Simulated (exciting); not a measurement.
# Electron–core-hole interaction in the F K spectrum of ZnF2

How far do the exchange and direct terms reshape the F K edge of ZnF2?

Calculated with exciting sodium; X-ray absorption, core-level Bethe-Salpeter equation, exchange and statically screened direct term, Tamm-Dancoff, all-electron LAPW+lo PBEsol.

## Step 1: Starting point

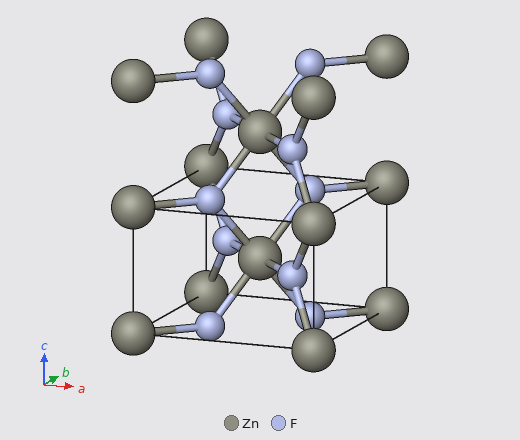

The cell as given, slightly off an axis (zinc grey, fluorine light blue). 1×1×2 cells are drawn. Some periodic images of atoms are drawn too.

Coordinates:

```xyz
6
Lattice="4.7048 0.0000 0.0000 0.0000 4.7048 0.0000 0.0000 0.0000 3.1338" Properties=species:S:1:pos:R:3 pbc="T T T"
Zn    2.3524    2.3524    1.5669
Zn    0.0000    0.0000    0.0000
F     3.7751    0.9297    1.5669
F     3.2821    3.2821    0.0000
F     0.9297    3.7751    1.5669
F     1.4227    1.4227    0.0000
```

Differences between curves are given as r.m.s. difference over r.m.s. height.

## Step 2: Ground state

The species files are the program's own, with muffin-tin radii set in the input.

input.xml reads:

```
<input>
  <title>ZnF2</title>
  <structure speciespath="." autormt="false" epslat="1.0e-5">
    <crystal>
      <basevect>8.8907834695 0.0000000000 0.0000000000</basevect>
      <basevect>0.0000000000 8.8907834695 0.0000000000</basevect>
      <basevect>0.0000000000 0.0000000000 5.9220237283</basevect>
    </crystal>
    <species speciesfile="Zn.xml" rmt="2.138">
      <atom coord="0.5000000000 0.5000000000 0.5000000000"/>
      <atom coord="0.0000000000 0.0000000000 0.0000000000"/>
    </species>
    <species speciesfile="F.xml" rmt="1.550">
      <atom coord="0.8024000000 0.1976000000 0.5000000000"/>
      <atom coord="0.6976000000 0.6976000000 0.0000000000"/>
      <atom coord="0.1976000000 0.8024000000 0.5000000000"/>
      <atom coord="0.3024000000 0.3024000000 0.0000000000"/>
    </species>
  </structure>
  <groundstate do="fromscratch" xctype="GGA_PBE_SOL" ngridk="3 3 5" rgkmax="7" gmaxvr="14" nempty="8" swidth="0.001" maxscl="100" epsengy="1e-5"/>
</input>
```

The run is started by

```console
$ OMP_NUM_THREADS=1 mpirun -n 2 exciting
```

What it wrote:

```text
EXCITING SODIUM started
********************************************************************************
* Ground-state run starting from atomic densities                              *
********************************************************************************
+ Starting initialization                                                      +
 Lattice vectors (cartesian) :
      8.8907834695      0.0000000000      0.0000000000
      0.0000000000      8.8907834695      0.0000000000
      0.0000000000      0.0000000000      5.9220237283
 Reciprocal lattice vectors (cartesian) :
      0.7067077191      0.0000000000      0.0000000000
      0.0000000000      0.7067077191      0.0000000000
      0.0000000000      0.0000000000      1.0609861756
 Unit cell volume                           :     468.1124694424
 Brillouin zone volume                      :       0.5298944797
 Species :    1 (Zn)
     parameters loaded from                 :    Zn.xml
     name                                   :    zinc
     nuclear charge                         :     -30.00000000
     electronic charge                      :      30.00000000
     atomic mass                            :  119198.67800000
     muffin-tin radius                      :       2.13800000
     # of radial points in muffin-tin       :     350
     atomic positions (lattice) :
       1 :   0.00000000  0.00000000  0.00000000
       2 :   0.50000000  0.50000000  0.50000000
 Species :    2 (F)
     parameters loaded from                 :    F.xml
     name                                   :    fluorine
     nuclear charge                         :      -9.00000000
     electronic charge                      :       9.00000000
     atomic mass                            :   34631.97043000
     muffin-tin radius                      :       1.55000000
     # of radial points in muffin-tin       :     250
     atomic positions (lattice) :
       1 :   0.30240000  0.69760000  0.00000000
       2 :   0.19760000  0.19760000  0.50000000
       3 :   0.69760000  0.30240000  0.00000000
       4 :   0.80240000  0.80240000  0.50000000
 Total number of atoms per unit cell        :       6
 Spin treatment                             :    spin-unpolarised
 Number of Bravais lattice symmetries       :      16
 Number of crystal symmetries               :      16
 k-point grid                               :       3    3    5
 Total number of k-points                   :       9
 k-point set is reduced with crystal symmetries
 R^MT_min * |G+k|_max (rgkmax)              :       7.00000000
 Species with R^MT_min                      :       2 (F)
 Maximum |G+k| for APW functions            :       4.51612903
 Maximum |G| for potential and density      :      14.00000000
 G-vector grid sizes                        :      40    40    27
 Total number of G-vectors                  :   21647
 Maximum angular momentum used for
     APW functions                          :       8
     computing H and O matrix elements      :       8
     potential and density                  :       8
     inner part of muffin-tin               :       2
 Total nuclear charge                       :     -96.00000000
 Total electronic charge                    :      96.00000000
 Total core charge                          :      32.00000000
 Total valence charge                       :      64.00000000
 Number of empty states                     :       8
 Total number of valence states             :      41
 Maximum Hamiltonian size                   :     779
 Maximum number of plane-waves              :     735
 Total number of local-orbitals             :      44
 Exchange-correlation type                  :      22
     PBEsol, Phys. Rev. Lett. 100, 136406 (2008)
     Generalised gradient approximation (GGA)
 Smearing scheme                            :    Gaussian
 Smearing width                             :       0.00100000
 Using multisecant Broyden potential mixing
+ Ending initialization                                                        +
********************************************************************************
* Groundstate module started                                                   *
********************************************************************************
 Output level for this task is set to normal
+ Self-consistent loop started                                                 +
 Density and potential initialised from atomic data
+ SCF iteration number :    1                                                  +
 Total energy                               :     -3991.03161361
 _______________________________________________________________
 Fermi energy                               :         0.07068932
 Kinetic energy                             :      4054.90596583
 Coulomb energy                             :     -7864.24681926
 Exchange energy                            :      -176.91322160
 Correlation energy                         :        -4.77753858
 DOS at Fermi energy (states/Ha/cell)       :         0.00000000
 Electron charges :
     core                                   :        32.00000000
     core leakage                           :         0.00079943
     valence                                :        64.00000000
     interstitial                           :         6.24980539
     charge in muffin-tin spheres :
                  atom     1    Zn          :        28.17983311
                  atom     2    Zn          :        28.17983311
                  atom     3     F          :         8.34763210
                  atom     4     F          :         8.34763210
                  atom     5     F          :         8.34763210
                  atom     6     F          :         8.34763210
     total charge in muffin-tins            :        89.75019461
     total charge                           :        96.00000000
 Estimated fundamental gap                  :         0.12781119
        valence-band maximum at    1      0.0000  0.0000  0.0000
     conduction-band minimum at    1      0.0000  0.0000  0.0000
[... further iterations ...]
| Convergence targets achieved. Performing final SCF iteration                 +
 Total energy                               :     -3988.02537068
 _______________________________________________________________
 Fermi energy                               :         0.07686577
 Kinetic energy                             :      4052.59664063
 Coulomb energy                             :     -7859.65433456
 Exchange energy                            :      -176.18935854
 Correlation energy                         :        -4.77831822
 DOS at Fermi energy (states/Ha/cell)       :         0.00000000
 Electron charges :
     core                                   :        32.00000000
     core leakage                           :         0.00079385
     valence                                :        64.00000000
     interstitial                           :         6.88763826
     charge in muffin-tin spheres :
                  atom     1    Zn          :        28.34445871
                  atom     2    Zn          :        28.34445871
                  atom     3     F          :         8.10586108
                  atom     4     F          :         8.10586108
                  atom     5     F          :         8.10586108
                  atom     6     F          :         8.10586108
     total charge in muffin-tins            :        89.11236174
     total charge                           :        96.00000000
 Estimated fundamental gap                  :         0.12711238
        valence-band maximum at    1      0.0000  0.0000  0.0000
     conduction-band minimum at    1      0.0000  0.0000  0.0000
+ Self-consistent loop stopped                                                 +
 STATE.OUT is written
********************************************************************************
* Groundstate module stopped                                                   *
********************************************************************************
 Total time spent (seconds)                 :       111.86
- CAUTION! Warnings have been written in file WARNING.OUT !                    -
| EXCITING SODIUM stopped                                                      =
```

The job ended after 1.9 min (2 MPI ranks of Arm Neoverse V1, shared host).

The warnings file holds hints only, no warning.

The mesh shows a gap of 3.46 eV. Core levels (Dirac, from the valence top):

| atom | level | energy (eV) |
| --- | --- | --- |
| Zn | 2s1/2 | -1149.5 |
| Zn | 2p1/2 | -1011.7 |
| Zn | 2p3/2 | -987.9 |
| Zn | 3s1/2 | -121.7 |
| F | 1s1/2 | -650.8 |

## Step 3: A richer basis for the empty states

Each species file gets more local orbitals, built from u and its energy derivative at 0.15 Ha and u at 0.9 Ha.

input.xml is that of step 2.

SPECIES.xml, added lines reads:

```
<lo l="L">  <!-- L = 0, 1, 2 -->
  <wf matchingOrder="0" trialEnergy="0.1500" searchE="false"/>
  <wf matchingOrder="1" trialEnergy="0.1500" searchE="false"/>
  <wf matchingOrder="0" trialEnergy="0.9000" searchE="false"/>
</lo>
```

The run is started by

```console
$ OMP_NUM_THREADS=1 mpirun -n 2 exciting
```

What it wrote:

```text
EXCITING SODIUM started
********************************************************************************
* Ground-state run starting from atomic densities                              *
********************************************************************************
+ Starting initialization                                                      +
[... lattice and species ...]
 Spin treatment                             :    spin-unpolarised
 Number of Bravais lattice symmetries       :      16
[...]
+ Self-consistent loop stopped                                                 +
 STATE.OUT is written
********************************************************************************
* Groundstate module stopped                                                   *
********************************************************************************
 Total time spent (seconds)                 :       110.47
- CAUTION! Warnings have been written in file WARNING.OUT !                    -
| EXCITING SODIUM stopped                                                      =
[key lines of the parts left out:]
Total energy                               :     -3988.02873002
Fermi energy                               :         0.07825112
```

Wall time 1.9 min (2 MPI ranks).

Against the first ground state the total energy moves by -15 meV an atom and the gap by -0.03 eV.

[end of part 1 of 3]

[Banner, clock and machine lines of the logs are left out without a mark of their own.]

[Logs are printed without paths, hosts, clocks, repeated set-up lines and the standing remarks that a program may print on its own settings, such as how far it seeks lower states.]

[Hosts, paths, dates, database ids (printed as entryN), source tags and the programs' standing remarks are cut or masked in the printed files.]
